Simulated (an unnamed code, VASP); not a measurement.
# BeSe: VASP beside the unnamed code, part 2 of 2

One calculation is typed for both programs; each brings its own data sets and cutoff. How far apart do they land?  The cell comes out of the VASP series on this material, whose earlier steps may have relaxed, scaled or displaced it; both programs get it as it stands.

VASP 6.6.1 and the unnamed code.

So far. Step 3 (VASP: single point, LDA): The run ends at a pressure of 0.85 GPa. Step 6 (unnamed code: single point, LDA, spin-orbit coupling): The run ends at a pressure of 0.58 GPa.

## 7. VASP: single point, LDA, spin-orbit coupling

Level of this step: LDA, spin-orbit coupling; plane waves and PAW (Be, Se) (VASP).

The same cell, functional (in two slightly different forms), mesh and smearing now go to VASP, with its own data sets and cutoff.

INCAR reads:

```
SYSTEM = BeSe
PREC = Accurate
ENCUT = 400
EDIFF = 1E-08
NELM = 100
ISMEAR = 0
SIGMA = 0.02
LREAL = .FALSE.
ALGO = Normal
GGA = CA
LNONCOLLINEAR = .TRUE.
MAGMOM = 0 0 0 0 0 0
NBANDS = 20
GGA_COMPAT = .FALSE.
LASPH = .TRUE.
LSORBIT = .TRUE.
LORBIT = 11
LWAVE = .FALSE.
LCHARG = .FALSE.
KPAR = 4
```

POSCAR reads:

```
BeSe
1.0
    0.0000000000      2.5350000000      2.5350000000
    2.5350000000      0.0000000000      2.5350000000
    2.5350000000      2.5350000000      0.0000000000
Be Se
1 1
Direct
    0.0000000000      0.0000000000      0.0000000000
    0.2500000000      0.2500000000      0.2500000000
```

KPOINTS reads:

```
Automatic mesh
0
Gamma
10 10 10
0 0 0
```

KPOINTS_OPT reads:

```
points round the band edges
26
Reciprocal
  0.0000000000   0.0000000000   0.0000000000 1
  0.5000000000   0.5000000000   0.0000000000 1
 -0.0000000000  -0.0032276622  -0.0032276622 1
  0.0000000000   0.0032276622   0.0032276622 1
 -0.0032276622   0.0000000000  -0.0032276622 1
  0.0032276622   0.0000000000   0.0032276622 1
 -0.0032276622  -0.0032276622   0.0000000000 1
  0.0032276622   0.0032276622   0.0000000000 1
 -0.0000000000  -0.0121037334  -0.0121037334 1
  0.0000000000   0.0121037334   0.0121037334 1
 -0.0121037334   0.0000000000  -0.0121037334 1
  0.0121037334   0.0000000000   0.0121037334 1
 -0.0121037334  -0.0121037334   0.0000000000 1
  0.0121037334   0.0121037334   0.0000000000 1
  0.5000000000   0.4967723378  -0.0032276622 1
  0.5000000000   0.5032276622   0.0032276622 1
  0.4967723378   0.5000000000  -0.0032276622 1
  0.5032276622   0.5000000000   0.0032276622 1
  0.4967723378   0.4967723378   0.0000000000 1
  0.5032276622   0.5032276622   0.0000000000 1
  0.5000000000   0.4878962666  -0.0121037334 1
  0.5000000000   0.5121037334   0.0121037334 1
  0.4878962666   0.5000000000  -0.0121037334 1
  0.5121037334   0.5000000000   0.0121037334 1
  0.4878962666   0.4878962666   0.0000000000 1
  0.5121037334   0.5121037334   0.0000000000 1
```

The projector-augmented-wave data sets are Be and Se (LDA family, release 64).

Run with:

```console
$ mpirun -np 4 vasp_ncl
```

Numbers of over 12 decimals in the logs are rounded to 6 here.

What it wrote:

```text
[... set-up lines as in an earlier step ...]
 entering main loop
       N       E                     dE             d eps       ncg     rms          rms(c)
DAV:   1     0.205329654649E+02    0.20533E+02   -0.27180E+03  2920   0.554E+02
DAV:   2    -0.858437082384E+01   -0.29117E+02   -0.26888E+02  4068   0.115E+02
DAV:   3    -0.102279940791E+02   -0.16436E+01   -0.16318E+01  3600   0.264E+01
DAV:   4    -0.102375149835E+02   -0.95209E-02   -0.95190E-02  3572   0.230E+00
[...]
DAV:  11    -0.100260583549E+02   -0.25363E-05   -0.27179E-06  3320   0.105E-02    0.234E-03
DAV:  12    -0.100260583329E+02    0.21993E-07   -0.13786E-07  3492   0.287E-03    0.299E-03
DAV:  13    -0.100260583343E+02   -0.14121E-08   -0.24793E-08  3516   0.987E-04
   1 F= -.10026058E+02 E0= -.10026058E+02  d E =-.784288E-15  mag=    -0.0000     0.0000    -0.0000
 Start KPOINTS_OPT (optional k-point list driver)
k-point batch [1-26\26]
       N       E                     dE             ncg
DAV:   1     0.763576858177E+03   -0.29659E+04     1040
DAV:   2    -0.418631913204E+02   -0.80544E+03     1440
DAV:   3    -0.812801550157E+02   -0.39417E+02     1360
DAV:   4    -0.814624915171E+02   -0.18234E+00     1304
DAV:   5    -0.814634131627E+02   -0.92165E-03     1232
DAV:   6    -0.814634215136E+02   -0.83510E-05     1300
DAV:   7    -0.814634216155E+02   -0.10191E-06     1256
DAV:   8    -0.814634216168E+02   -0.12880E-08     1048
```

Hardware: 4 MPI ranks of Intel Xeon 6975P-C (Granite Rapids), shared host.

Parts of OUTCAR (step 7):

```text
  Total        0.1767076      0.1767076      0.1767076      0.0000000     -0.0000000     -0.0000000
  in kB        8.6896450      8.6896450      8.6896450      0.0000000     -0.0000000     -0.0000000
  external PRESSURE =       8.6896450 kB  Pullay stress =       0.0000000 kB

 POSITION                                       TOTAL-FORCE (eV/Angst)
 -----------------------------------------------------------------------------------
      0.00000      0.00000      0.00000         0.000000      0.000000      0.000000
      1.26750      1.26750      1.26750        -0.000000     -0.000000     -0.000000
 -----------------------------------------------------------------------------------
    total drift:                               -0.000000     -0.000000     -0.000000

  FREE ENERGIE OF THE ION-ELECTRON SYSTEM (eV)
  ---------------------------------------------------
  free  energy   TOTEN  =       -10.0260583343 eV

  energy  without entropy=      -10.0260583343  energy(sigma->0) =      -10.02605833

 magnetization (x)
# of ion       s       p       d       tot
------------------------------------------
    1       -0.000   0.000   0.000   0.000
    2        0.000  -0.000   0.000   0.000
--------------------------------------------------
tot         -0.000   0.000   0.000   0.000

 magnetization (y)
# of ion       s       p       d       tot
------------------------------------------
    1        0.000  -0.000   0.000   0.000
    2        0.000   0.000  -0.000  -0.000
--------------------------------------------------
tot          0.000  -0.000  -0.000   0.000

 magnetization (z)
# of ion       s       p       d       tot
------------------------------------------
    1       -0.000   0.000   0.000  -0.000
    2        0.000  -0.000  -0.000  -0.000
--------------------------------------------------
tot         -0.000  -0.000  -0.000  -0.000

[... 1 part as in an earlier step ...]

[... 2 further parts left out ...]
[key lines of the parts left out:]
E-fermi :   3.9935
```

The run ends at a pressure of 0.87 GPa.

## 8. Differences

What differs besides the data sets and the points named for the pairs above, as far as they apply: spin-orbit coupling enters by fully relativistic files in the unnamed code and inside the spheres in VASP; the data sets hold 18 valence electrons in the unnamed code (fully relativistic PAW (standard-fr) files) and 8 in VASP. Total energies have different zeros and are not compared.

Both answers:

```csv
quantity,unnamed code,VASP,difference
pressure (GPa),0.58,0.87,-0.29
gap on the k mesh (eV),2.238,2.227,+0.010
```

## 9. VASP: band structure, LDA

The same path points are solved in both programs, so levels can be compared one by one. The cell compared in this pair holds 32.42 Å³, against 32.58 Å³ for the pair before.

INCAR reads:

```
SYSTEM = BeSe
PREC = Accurate
ENCUT = 400
EDIFF = 1E-06
NELM = 100
ISMEAR = 0
SIGMA = 0.02
LREAL = .FALSE.
ALGO = Normal
GGA = CA
NBANDS = 16
LORBIT = 11
LWAVE = .FALSE.
LCHARG = .FALSE.
KPAR = 4
ISIF = 2
```

POSCAR reads:

```
BeSe
1.0
    0.0000000000      2.5350000000      2.5350000000
    2.5223250000      0.0000000000      2.5350000000
    2.5223250000      2.5350000000      0.0000000000
Be Se
1 1
Direct
    0.0000000000      0.0000000000      0.0000000000
    0.2500000000      0.2500000000      0.2500000000
```

KPOINTS is that of step 7.

KPOINTS_OPT reads:

```
Line mode
16
Line-mode
Reciprocal
  0.00000000   0.00000000   0.00000000 GAMMA
  0.50000000   0.00000000   0.50000000 X

  0.50000000   0.00000000   0.50000000 X
  0.75251888   0.25251888   0.50000000 Y

  0.75251888   0.25251888   0.50000000 Y
  0.75251888   0.37625944   0.37625944 S

  0.75251888   0.37625944   0.37625944 S
  0.00000000   0.00000000   0.00000000 GAMMA

  0.00000000   0.00000000   0.00000000 GAMMA
  0.00000000  -0.50000000  -0.50000000 Z

  0.00000000  -0.50000000  -0.50000000 Z
  0.24748112  -0.37625944  -0.37625944 S1

  0.24748112  -0.37625944  -0.37625944 S1
  0.50000000   0.00000000   0.00000000 N

  0.50000000   0.00000000   0.00000000 N
  0.50000000  -0.25000000   0.25000000 P

  0.50000000  -0.25000000   0.25000000 P
  0.24748112  -0.50000000  -0.25251888 Y1

  0.24748112  -0.50000000  -0.25251888 Y1
  0.00000000  -0.50000000  -0.50000000 Z

  0.50000000   0.00000000   0.50000000 X
  0.50000000  -0.25000000   0.25000000 P
```

Run with:

```console
$ mpirun -np 4 vasp_std
```

What it wrote:

```text
[... set-up lines as in an earlier step ...]
 entering main loop
       N       E                     dE             d eps       ncg     rms          rms(c)
DAV:   1     0.156366001981E+02    0.15637E+02   -0.30377E+03  3280   0.346E+02
DAV:   2    -0.937934482969E+01   -0.25016E+02   -0.23948E+02  4392   0.793E+01
DAV:   3    -0.102200055167E+02   -0.84066E+00   -0.83987E+00  4000   0.135E+01
DAV:   4    -0.102222146318E+02   -0.22091E-02   -0.22091E-02  4184   0.801E-01
[...]
DAV:   8    -0.100073136982E+02   -0.22571E-03   -0.35298E-03  3616   0.267E-01    0.253E-02
DAV:   9    -0.100073142370E+02   -0.53885E-06   -0.19137E-05  4592   0.232E-02    0.199E-02
DAV:  10    -0.100073148648E+02   -0.62773E-06   -0.38603E-06  3808   0.759E-03
   1 F= -.10007315E+02 E0= -.10007315E+02  d E =-.210318E-24
 Start KPOINTS_OPT (optional k-point list driver)
k-point batch [1-102\176]
       N       E                     dE             ncg
DAV:   1     0.127094130210E+04   -0.22065E+05     3264
DAV:   2    -0.124497314265E+04   -0.25159E+04     4392
DAV:   3    -0.132903509634E+04   -0.84062E+02     3992
DAV:   4    -0.132924295554E+04   -0.20786E+00     4256
DAV:   5    -0.132924348761E+04   -0.53207E-03     4032
DAV:   6    -0.132924348994E+04   -0.23300E-05     3736
DAV:   7    -0.132924349001E+04   -0.71495E-07     3344
k-point batch [103-176\176]
       N       E                     dE             ncg
DAV:   1     0.856982216984E+04   -0.20762E+05     2376
DAV:   2     0.679712995502E+04   -0.17727E+04     3176
DAV:   3     0.674250631309E+04   -0.54624E+02     3080
DAV:   4     0.674235984324E+04   -0.14647E+00     3048
DAV:   5     0.674235944830E+04   -0.39494E-03     3088
DAV:   6     0.674235944653E+04   -0.17738E-05     2584
DAV:   7     0.674235944646E+04   -0.70640E-07     2576
```

OUTCAR, selected parts (step 9):

```text
  Total        0.3114646      0.2290507      0.2290507      0.0000000      0.0000000     -0.0000000
  in kB       15.3933203     11.3202309     11.3202309      0.0000000      0.0000000     -0.0000000
  external PRESSURE =      12.6779273 kB  Pullay stress =       0.0000000 kB

 POSITION                                       TOTAL-FORCE (eV/Angst)
 -----------------------------------------------------------------------------------
      0.00000      0.00000      0.00000         0.000000      0.000000      0.000000
      1.26116      1.26750      1.26750        -0.000000     -0.000000     -0.000000
 -----------------------------------------------------------------------------------
    total drift:                               -0.000000     -0.000000     -0.000000

  FREE ENERGIE OF THE ION-ELECTRON SYSTEM (eV)
  ---------------------------------------------------
  free  energy   TOTEN  =       -10.0073148648 eV

  energy  without entropy=      -10.0073148648  energy(sigma->0) =      -10.00731486

[... 3 further parts left out ...]
[key lines of the parts left out:]
E-fermi :   3.9518
```

The run ends at a pressure of 1.27 GPa.

## 10. The unnamed code: band structure, LDA

The same cell, functional (in two slightly different forms), mesh and smearing now go to the unnamed code, which takes its cutoff from its data sets.

The cell comes out of the VASP series on this material, whose earlier steps may have relaxed, scaled or displaced it; both programs get it as it stands.

input.yaml reads:

```yaml
crystal:
  lattice:
    - [0.0, 2.535, 2.535]
    - [2.522325, 0.0, 2.535]
    - [2.522325, 2.535, 0.0]
  atoms:
    - { symbol: Be, position: [0.0, 0.0, 0.0] }
    - { symbol: Se, position: [0.25, 0.25, 0.25] }
hamiltonian:
  xc: lda
  pseudopotentials: { kind: paw }
kpoints:
  mp_grid: { grid: [10, 10, 10] }
  band_path:
    path:
      - [0.0, 0.0, 0.0]
      - [0.2, 0.0, 0.2]
      - [0.4, 0.0, 0.4]
      - [0.53367, 0.03367, 0.5]
      - [0.63468, 0.13468, 0.5]
      - [0.73568, 0.23568, 0.5]
      - [0.75252, 0.28552, 0.467]
      - [0.75252, 0.33501, 0.41751]
      - [0.75252, 0.37626, 0.37626]
      - [0.45151, 0.22576, 0.22576]
      - [0.1505, 0.07525, 0.07525]
      - [0.0, -0.06667, -0.06667]
      - [0.0, -0.26667, -0.26667]
      - [0.0, -0.46667, -0.46667]
      - [0.0, -0.5, -0.5]
      - [0.06599, -0.467, -0.467]
      - [0.16499, -0.41751, -0.41751]
      - [0.24748, -0.37626, -0.37626]
      - [0.34849, -0.22576, -0.22576]
      - [0.4495, -0.07525, -0.07525]
      - [0.5, -0.03333, 0.03333]
      - [0.5, -0.13333, 0.13333]
      - [0.5, -0.23333, 0.23333]
      - [0.43266, -0.31667, 0.11599]
      - [0.33165, -0.41667, -0.08501]
      - [0.24748, -0.5, -0.25252]
      - [0.14849, -0.5, -0.35151]
      - [0.0495, -0.5, -0.4505]
      - [0.5, -0.03333, 0.46667]
      - [0.5, -0.13333, 0.36667]
      - [0.5, -0.25, 0.25]
    npoints: 1
scf:
  occupations: { method: gaussian, width: 0.02 }
  n_extra_bands: 7
output:
  forces: true
  stress: true
  eigenvalues: true
```

Run with:

```console
$ dft run input.yaml --threads 2 --pin off --max-ram 4608MiB --backend cpu --events-out ev --progress --plain --runs-dir out
```

What it wrote:

```text
[...]
Crystal: 2 atoms, lattice volume = 32.418 Å³
Basis set: ecut = 420 eV, 609 PW (Γ)
Bands: 16, of which v1, the nominal top of the filled ones, is band 9 counted from 1 (8 counted from 0)
Symmetry: 8 space group operations
[...]
k-points: 102 of 1000 (time reversal used)
[...]
k-point 0: bands = [... 5 lower, -6.7826, 7.3679, 7.3679, 7.3960, 11.9010, 12.3198, 12.3298, 12.3298, ... 3 higher]
  k-point 1: bands = [... 5 lower, -6.6772, 6.4083, 7.2123, 7.2349, 11.9812, 12.5746, 12.5805, 13.2420, ... 3 higher]
  k-point 2: bands = [... 5 lower, -6.3776, 4.6524, 6.8669, 6.8976, 11.9425, 13.0766, 13.0801, 15.0572, ... 3 higher]
  k-point 101: bands = [... 5 lower, -4.8007, 2.6409, 3.4927, 3.8734, 12.6390, 13.9728, 15.5530, 16.5164, ... 3 higher]
[key lines of the parts left out:]
SCF converged after 6 iterations
Free energy (F): -5473.135111 eV
Fermi energy:    8.562469 eV
P = ⅓ Tr σ = 1.0132 GPa (10.132 kbar)
```

Wall time 5.7 s (2 threads of Arm Neoverse N1, shared host); peak memory 0.33 GiB; 10 s of CPU time.

## 11. Comparison

Compared:

```csv
quantity,unnamed code,VASP,difference
pressure (GPa),1.01,1.27,-0.25
gap over the path points (eV),2.333,2.321,+0.012
```

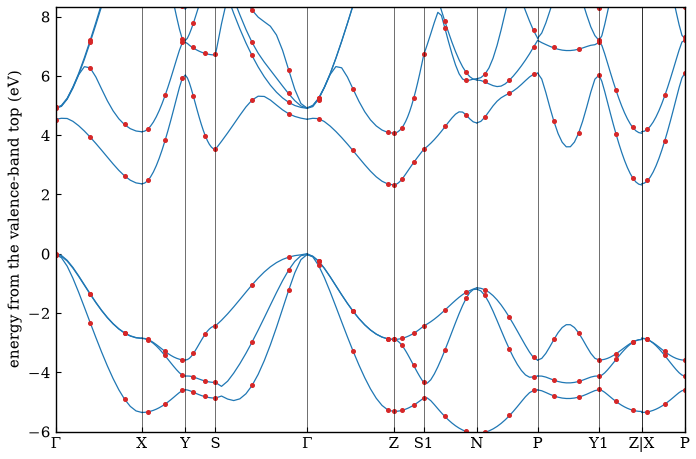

Bands from VASP (lines) and levels from the unnamed code (dots). Dots without a line are higher empty bands that the VASP plot leaves out.

Levels at points of the path, from each program's valence-band top (eV; 3 filled, then empty):

```csv
k (reciprocal lattice),unnamed code,VASP
0.000 0.000 0.000,-0.03 -0.03 0.00 4.50 4.92 4.93,-0.03 -0.03 0.00 4.54 4.91 4.92
0.200 0.000 0.200,-2.32 -1.36 -1.35 3.95 6.27 7.14,-2.32 -1.36 -1.35 3.94 6.27 7.13
0.400 0.000 0.400,-4.90 -2.67 -2.66 2.64 4.38 10.86,-4.91 -2.68 -2.67 2.62 4.35 10.85
0.534 0.034 0.500,-5.33 -2.89 -2.88 2.47 4.22 11.81,-5.34 -2.90 -2.89 2.46 4.20 11.80
0.635 0.135 0.500,-5.07 -3.43 -3.29 3.82 5.35 9.83,-5.08 -3.44 -3.29 3.81 5.33 9.83
0.736 0.236 0.500,-4.61 -4.09 -3.57 5.94 7.15 7.24,-4.62 -4.10 -3.58 5.93 7.12 7.23
0.753 0.286 0.467,-4.66 -4.15 -3.36 5.33 6.96 7.78,-4.67 -4.16 -3.37 5.32 6.94 7.77
0.753 0.335 0.418,-4.82 -4.29 -2.70 3.99 6.78 9.09,-4.83 -4.30 -2.71 3.97 6.75 9.08
0.753 0.376 0.376,-4.86 -4.33 -2.43 3.54 6.72 9.88,-4.87 -4.34 -2.44 3.52 6.71 9.86
0.452 0.226 0.226,-4.44 -2.97 -1.05 5.20 6.70 7.14,-4.45 -2.98 -1.05 5.18 6.68 7.13
```

Among the levels compared (up to four filled and three empty ones at each point), filled levels agree within 12 meV and empty ones within 31 meV.

## 12. What came out

| Quantity | Value |
| --- | --- |
| difference in gap on the k mesh (single point, LDA) | 0.011 eV |
| difference in gap on the k mesh (single point, LDA, spin-orbit coupling) | 0.010 eV |
| difference in gap over the path points (band structure, LDA) | 0.012 eV |

**Reading.** The difference in gap over the path points is 0.012 eV (band structure, LDA), within the 0.08 eV picked in this series as the mark of a large difference. For single point, LDA: no further run halves the difference in gap on the k mesh; only the unnamed code's side was varied. The all-electron run, which needs no data set, lies 0.011 eV from VASP and 3.5e-4 eV from the unnamed code's PAW result, so it sides with the unnamed code. 2 further runs on this material are not shown. Differences of this kind measure data sets and numerical settings, not the functional's error against experiment.

[Lines on the potential files, build, host, timing and source positions are cut from VASP's logs without a mark.]

[Logs are printed without paths, hosts, clocks, repeated set-up lines and the standing remarks that a program may print on its own settings, such as how far it seeks lower states.]

[Hosts, paths, dates, database ids (printed as entryN), source tags and the programs' standing remarks are cut or masked in the printed files.]
